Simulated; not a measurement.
Run report: HBr, single-point calculation

System: HBr (Cmc2₁, 4 atoms in the cell).
Method: DFT PBE, scalar-relativistic, plane waves, PAW, no spin polarisation.

The structure derives from an entry of the Crystallography Open Database. It belongs to a series of runs on one base structure; here: bands on a fine mesh, Fermi surface. Figures and captions count atoms from 1; the log counts them from 0 in places.

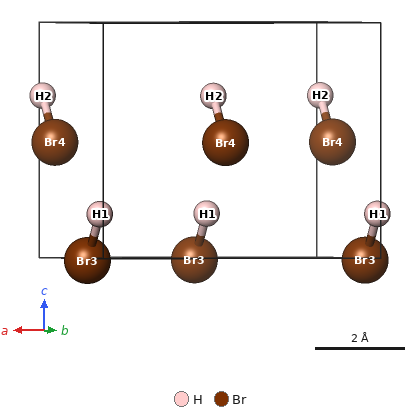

Fig. 1: The input geometry (ball-and-stick view of the cell 2 times as large as that of the calculation, set on its symmetry axes, seen at an oblique angle; atoms are numbered from 1 in the order of the input). Near neighbours in the crystal (not all of them lie inside the picture): H has 1 Br at 1.47 Å; Br has 1 H at 1.47 Å.

### Summary

| quantity | value |
| --- | --- |
| outcome | converged |
| space group (tolerance 0.01 Å) | Cmc2₁ (36) |
| electrons treated | 16 |
| free energy | −5599.0855 eV |
| Fermi energy | 1.695 eV |
| gap on the k-point mesh | 4.77 eV |
| pressure | 0.71 GPa |
| largest force (length of the vector) | 0.014 eV/Å |
| hardware | 4 threads of AMD EPYC (Zen 5), 32 GiB of memory available, shared host |
| wall time | 2 s (CPU time 7.5 s) |
| peak memory | 0.52 GiB |

### Input
```yaml
crystal:
  lattice:
    - [3.2688067262, -2.6777744917, 0.0]
    - [3.2688067262, 2.6777744917, 0.0]
    - [0.0, 0.0, 5.3382578089]
  atoms:
    - { symbol: H, position: [0.947596933, 0.052403067, 0.8117827038] }
    - { symbol: H, position: [0.052403067, 0.947596933, 0.3117827038] }
    - { symbol: Br, position: [0.755446754, 0.244553246, 0.0092172962] }
    - { symbol: Br, position: [0.244553246, 0.755446754, 0.5092172962] }
basis:
  ecutwfc: 420
  ecutrho_ratio: 4
kpoints:
  mp_grid: { grid: [8, 8, 6] }
hamiltonian:
  xc: pbe
scf:
  occupations: { method: gaussian, width: 0.05 }
output:
  forces: true
  stress: true
  eigenvalues: true
  eigenstates:
    nscf_kmesh: { grid: [12, 12, 8] }
    de_dk: true
    e_range: [-2.5, 7.26713571409]
  write_density: true
  write_potential: true
  elf: true
  volumetric_format: npy
```

Run as:
```bash
dft run input.yaml --threads 4 --pin off --max-ram 9216MiB --backend cpu --events-out ev --progress --plain --runs-dir out
```

### What the program printed
```
Engine: dft, x86_64-unknown-linux-gnu
Pseudopotentials: kind: paw
Pseudopotential: H, paw, valence charge 1, recommended cutoff 420 eV (normal), H.paw
Pseudopotential: Br, paw, valence charge 7, recommended cutoff 420 eV (normal), Br.paw
Functional definition: PBE
  parameter kappa = 0.804
  parameter beta = 0.06672455060314922
  exchange = pbe_x(kappa = kappa, mu = beta*pi^2/3)
  correlation = pbe_c(beta = beta)
Crystal: 4 atoms, lattice volume = 93.453 Å³
Basis set: ecut = 420 eV, 1799 PW (Γ), exchange–correlation on 60×60×72 points (8 copies of the dense FFT grid, shifted against one another)
Bands: 12, of which v1, the nominal top of the filled ones, is band 8 counted from 1 (7 counted from 0)
Symmetry: 4 space group operations
Space group: Cmc21 (ITA 36), of the structure as read, at distance tolerance 4.5e-5 Å
k-points: 84 of 384 (time reversal used)
Non-local potential: H, projectors of the file, l = 0: 2, l = 1: 1
Non-local potential: Br, projectors of the file, l = 0: 2, l = 1: 2, l = 2: 2
PAW form: soft (Blöchl's): semilocal exchange-correlation on the pseudo side does not see the compensation charge
PAW one-centre angular grid: H, 110 points (default); XC on 64 Gauss nodes
PAW one-centre angular grid: Br, 110 points (default); XC on 64 Gauss nodes
Initial density: superposition of atomic densities (neutral atoms: chi_scale 0, normalization atom), corrected by the library's trained network
Initial wavefunctions: pseudopotential atomic-orbital guess
Functional: x = pbe(κ = 0.804, μ = 0.2195149727645171), c = pbe(β = 0.06672455060314922)
SCF iter   1: F=—  HF=-5599.084573 eV  |F-HF|=—  |Δ(HF+E_count)|=         —  Δρ=1.29e-3  dr2=9.01e-4  ethr=1.77e-3  ⟨swp⟩=6.4  Hψ=7149  notcnv=0
preconditioner: auto → none  [insulator: Δε(μ)=4.758 eV  Ē_g=12.124 eV  σ=0.050 eV  W_gap=1.00  n_scr=16 (ndim 8)  ℏωp=15.4 eV  f_vac=0.030  D(μ)=0.00/eV (n_scr^D=0)  ε∞_Penn≈2.6]
SCF iter   2: F=—  HF=-5599.085287 eV  |F-HF|=—  |Δ(HF+E_count)|=   7.14e-4  Δρ=5.96e-4  dr2=1.52e-4  ethr=5.63e-6  ⟨swp⟩=3.0  Hψ=2759  notcnv=0
SCF iter   3: F=—  HF=-5599.085530 eV  |F-HF|=—  |Δ(HF+E_count)|=   2.43e-4  Δρ=1.30e-4  dr2=8.74e-6  ethr=9.49e-7  ⟨swp⟩=2.5  Hψ=1750  notcnv=0
SCF iter   4: F=—  HF=-5599.085550 eV  |F-HF|=—  |Δ(HF+E_count)|=   2.04e-5  Δρ=4.59e-5  dr2=3.11e-6  ethr=5.46e-8  ⟨swp⟩=2.0  Hψ=1519  notcnv=0
SCF iter   5: F=—  HF=-5599.085549 eV  |F-HF|=—  |Δ(HF+E_count)|=   1.53e-6  Δρ=7.53e-6  dr2=3.33e-8  ethr=1.95e-8  ⟨swp⟩=2.0  Hψ=1473  notcnv=0
SCF iter   6: F=—  HF=-5599.085549 eV  |F-HF|=—  |Δ(HF+E_count)|=   4.43e-7  Δρ=1.58e-6  dr2=1.39e-9  ethr=2.08e-10  ⟨swp⟩=2.2  Hψ=1706  notcnv=0
SCF iter   7: F=—  HF=-5599.085549 eV  |F-HF|=—  |Δ(HF+E_count)|=   1.55e-9  Δρ=2.58e-7  dr2=4.51e-11  ethr=8.68e-12  ⟨swp⟩=2.4  Hψ=1648  notcnv=0
SCF iter   8: F=-5599.085549 eV  HF=-5599.085549 eV  |F-HF|=3.64e-12  |Δ(HF+E_count)|=  2.55e-11  Δρ=4.78e-8  dr2=2.07e-12  ethr=1.00e-12  ⟨swp⟩=6.7  Hψ=4806  notcnv=0
SCF 1 converged in 8 iterations: F = -5599.085549 eV  dr2 = 2.07e-12
  greatest PAW one-centre occupation: 0.916 electrons in one spin orbital (limit 2), on the Br atom at site 3 (counted from 0), in its partial waves of l = 0
NSCF: frozen V_eff on 215 k-points
SCF converged after 8 iterations
Free energy (F): -5599.085549 eV
Harris-Foulkes:  -5599.085549 eV  (|F-HF|=3.64e-12)
Internal energy: -5599.085549 eV  (E = F + TS)
E sigma→0 (E₀):  -5599.085549 eV
Fermi energy:    1.694844 eV
--- Per-component energies (eV) ---
  E_band       = -88.444726
  E_kinetic    = 289.876612
  E_local      = -565.141890  (includes V_loc(G=0)·N_el)
  E_nonlocal   = 143.965242
  E_hartree    = 147.340739
  E_xc         = -544.663709
  E_vxc        = -227.274564  (∫ρ·V_xc dr)
  E_paw        = -4494.457510  (= ΣΔE_a)
  E_vpaw       = -24.549492  (= ΣTr[D̂ρ^β])
  E_aug_tail   = -0.002096  (compensation charges beyond the density's cutoff)
  E_ewald      = -576.002938
  E_smearing   = -0.000000  (= −TS)
  E_closure    = 0.000000  (closes the sum)
  Σ components = -5599.085549   (vs F -5599.085549, Δ=0.00e0)
--- Forces (eV/Å), atoms counted from 1 ---
  atom   1  H      0.00000000     0.00302500     0.01118112
  atom   2  H      0.00000000    -0.00302500     0.01118112
  atom   3  Br     0.00000000    -0.00874494    -0.01118100
  atom   4  Br     0.00000000     0.00874494    -0.01118100
  max |Σ_I F_I| component: 2.53e-7 eV/Å
--- Stress (GPa, compression-positive) ---
        0.769961       0.000000       0.000000
        0.000000       0.652240       0.000000
        0.000000       0.000000       0.695098
  P = ⅓ Tr σ = 0.7058 GPa (7.058 kbar)
--- Band table (eV; the first three rows and the last of 84) ---
  k-point 0: bands = ["-14.7550", "-14.0110", "-5.3717", "-4.5762", "-1.1260", "-1.0558", "-1.0445", "-0.6887", "4.0784", "5.0195", "6.2471", "7.5366"]
  k-point 1: bands = ["-14.7098", "-14.0662", "-5.2911", "-4.5872", "-1.2309", "-1.2098", "-1.0298", "-0.7115", "4.4843", "5.2251", "6.5079", "7.6674"]
  k-point 2: bands = ["-14.5832", "-14.2125", "-5.0808", "-4.6548", "-1.4900", "-1.4508", "-0.9595", "-0.7753", "5.4436", "5.7960", "7.0031", "7.8250"]
  k-point 83: bands = ["-14.2733", "-14.2733", "-4.9659", "-4.9659", "-1.8435", "-1.8435", "-1.7457", "-1.7457", "5.9545", "5.9545", "8.1995", "8.1995"]
--- Fermi surface from the table of eigenstates not read: on its mesh, or on one of the eight of every second point, the electrons fill whole bands (an insulator's do; a metal wants a denser output.eigenstates.nscf_kmesh) ---
```

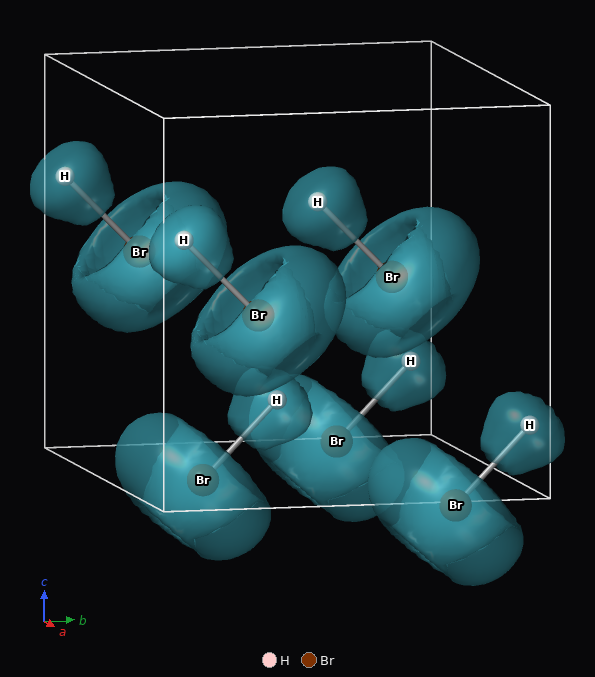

Fig. 2: Isosurface of the ELF at 0.85 (cyan), seen slightly off an axis. Only the valence region is drawn (cores and ρ < 0.01 e/Å³ removed). Sticks mark near contacts. The outline is the cell set on symmetry axes. Along the contacts the grid gives the following. Core electrons are frozen (PAW), so the fields are smoothed inside the atomic spheres.

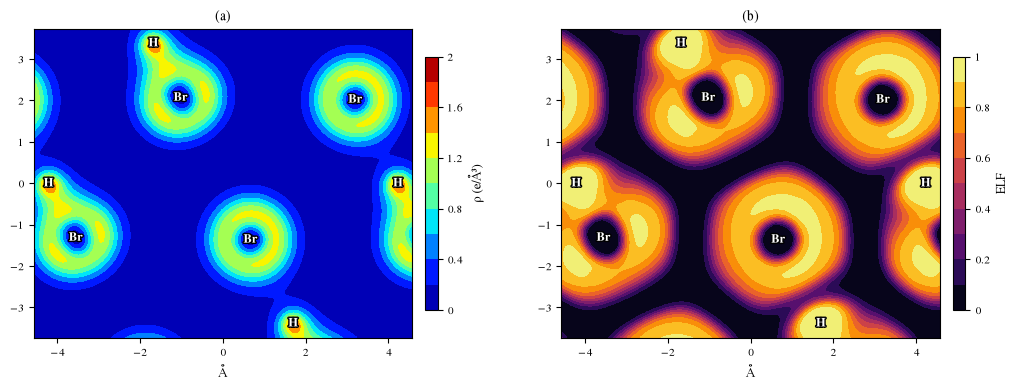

Fig. 3: (a) valence electron density; (b) electron localisation function on the (111) plane of the conventional cell. The section cuts through H and Br sites. Br–H (1.47 Å): ρ at the midpoint is about 1.3 e/Å³; the ELF climbs to about 1 towards the hydrogen (a covalent bond by its length). Away from the nuclei the density in this plane falls to 0.01 e/Å³ at its lowest.

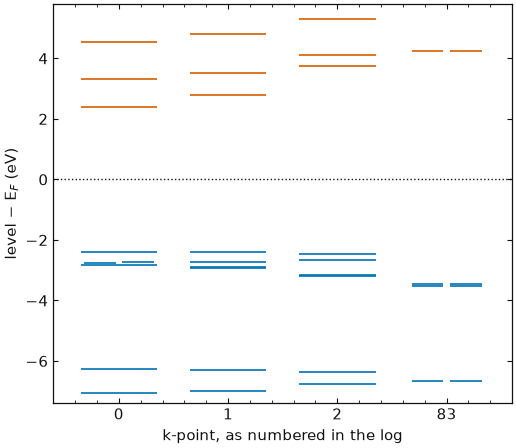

Fig. 4: Kohn–Sham levels near the Fermi level (dotted) at the few k-points that the log prints; levels within 0.02 eV of each other stand side by side. Among these points the highest filled and lowest empty levels are 4.77 eV apart, which is the gap on the mesh.
